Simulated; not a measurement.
## Single-point calculation, with input and output: C₂HFSe

C₂HFSe, computed with UKS B97/def2-SVP.

The geometry comes from this level: PBE0-D4/def2-TZVP. Figures and captions count atoms from 1; the log counts them from 0 in places.

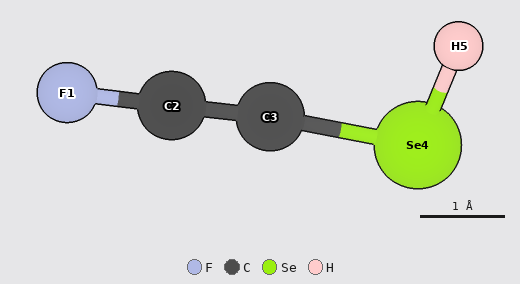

The structure as given in the input (ball-and-stick view, seen at a tilt; atoms are numbered from 1 in the order of the input). Bond lengths as drawn: C–C 1.20 Å, C–F 1.27 Å, C–Se 1.83 Å and H–Se 1.47 Å.

Summary

| quantity | value |
| --- | --- |
| outcome | converged |
| total energy | −70137.1027 eV |
| SCF solution under orbital rotations | stable |
| largest force (length of the vector) | 1.378 eV/Å |
| dipole moment | 0.81 D |
| hardware | 2 threads of Arm Neoverse V1, 23 GiB of memory available, shared host |
| wall time | 3.7 s (CPU time 7.2 s) |
| peak memory | 0.36 GiB |

Input file
```yaml
crystal:
  periodic: [false, false, false]
  atoms:
    - {symbol: F, position_ang: [1.385976, -1.408665, 1.583544]}
    - {symbol: C, position_ang: [0.658917, -0.811361, 0.728314]}
    - {symbol: C, position_ang: [-0.022311, -0.235694, -0.071390]}
    - {symbol: Se, position_ang: [-1.098206, 0.495164, -1.352385]}
    - {symbol: H, position_ang: [-0.874476, 1.886856, -0.929582]}
basis:
  gaussian: {orbitals: def2-SVP, fitting: {mean_field: cc-pVTZ-jkfit}}
magnetization: {spin_polarized: true, initial_magnetization: 0}
hamiltonian: {xc: {name: B97}}
output: {forces: true}
```

Launched with:
```bash
dft run in.yaml --threads 2 --pin off --events-out ev --progress --plain --max-ram 4352MiB
```

Log
```
Functional definition: B97
  name "B97"
  cite "Becke, J. Chem. Phys. 107, 8554 (1997) doi:10.1063/1.475007"
  parameter cx = 0.1943
  parameter cx0 = 0.8094
  parameter cx1 = 0.5073
  parameter cx2 = 0.7481
  parameter css0 = 0.1737
  parameter css1 = 2.3487
  parameter css2 = -2.4868
  parameter cos0 = 0.9454
  parameter cos1 = 0.7471
  parameter cos2 = -4.5961
  exchange = spin_sum(e_x_unif_s*poly(b97_u_x, cx0, cx1, cx2)) + cx*exact_x
  correlation = spin_sum(e_c_pw_same_spin*poly(b97_u_same, css0, css1, css2))
      + integral(e_c_pw_opposite_spin*poly(b97_u_opposite, cos0, cos1, cos2))
474 factors; integrals over basis functions are off by at most 1.7e-1 eV
mean field evaluation 1: about -70133.5760 eV, gradient 2.7e1 eV
mean field evaluation 2: about -70130.2936 eV, gradient 3.6e1 eV
mean field evaluation 4: about -70137.0673 eV, gradient 2.7e0 eV
mean field evaluation 8: about -70137.1026 eV, gradient 4.7e-2 eV
mean field -70137.10264472 eV, -2577.4909815580 hartree, gradient 7.3e-5 eV, S^2 0.000000; 0 other end points of the search recorded, 0 dependent functions left out
the calculation of the forces begins
reference -70137.10265927 eV, -2577.4909820926 hartree; 28, 28 occupied and 51, 51 virtual orbitals, 474 factors
Total energy: -70137.10265927 eV, -2577.4909820926 hartree
Atom 0 at     1.385976    -1.408665     1.583544 Å, force     0.231395    -0.191482     0.272024 eV/Å
Atom 1 at     0.658917    -0.811361     0.728314 Å, force     0.762142    -0.636713     0.895410 eV/Å
Atom 2 at    -0.022311    -0.235694    -0.071390 Å, force    -0.785447     0.655347    -0.922820 eV/Å
Atom 3 at    -1.098206     0.495164    -1.352385 Å, force    -0.213213     0.019729    -0.266577 eV/Å
Atom 4 at    -0.874476     1.886856    -0.929582 Å, force     0.005123     0.153119     0.021963 eV/Å
Dipole moment:    -0.031977     0.164252    -0.023624 e Å
```

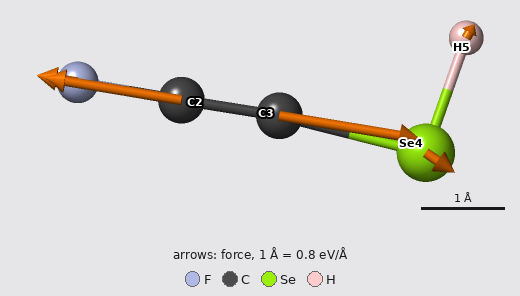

Forces on the atoms as orange arrows (ball-and-stick view, seen on its broad side; atoms are numbered from 1 in the order of the input). The largest act on C3 (1.38 eV/Å); C2 (1.34 eV/Å). The geometry is not a stationary point of this energy.
